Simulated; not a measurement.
# The band structure of CdSe

Cadmoselite (CdSe) in the hexagonal space group P6₃mc, a = 4.300 Å and c = 7.020 Å. The plot shows bands computed with PBEsol and spin–orbit coupling (a plane-wave cutoff of 420 eV and 9 × 9 × 6 k-points). Dots are the computed points. Zero is the top of the valence band.

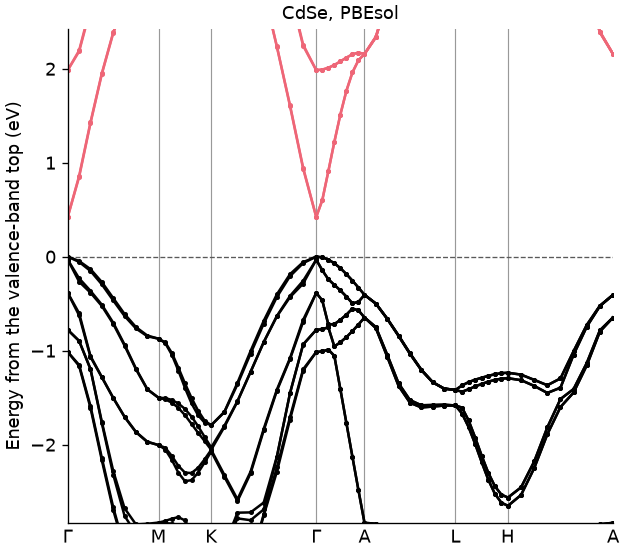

## Exercises

1. Where on the path does the valence band peak?
2. Where does the lowest empty state lie?
3. Is the gap on this path direct, and how large is it?

## Answers

1. At Γ.
2. At Γ.
3. Direct, 0.42 eV.

PBEsol as a rule gives too small a gap, so the measured one is probably larger.

Wall times of the underlying runs (PBEsol, spin-orbit, CdSe, 4 atoms, k-mesh 9×9×6, cutoff 420 eV), all on 4 threads of Arm Neoverse V1, shared host:

| run | dense mesh | wall time |
| --- | --- | --- |
| relaxation of atoms | – | 2.2 min |
| SCF, dense-mesh levels and bands, from a saved state | 12×12×6 | 1.9 min |
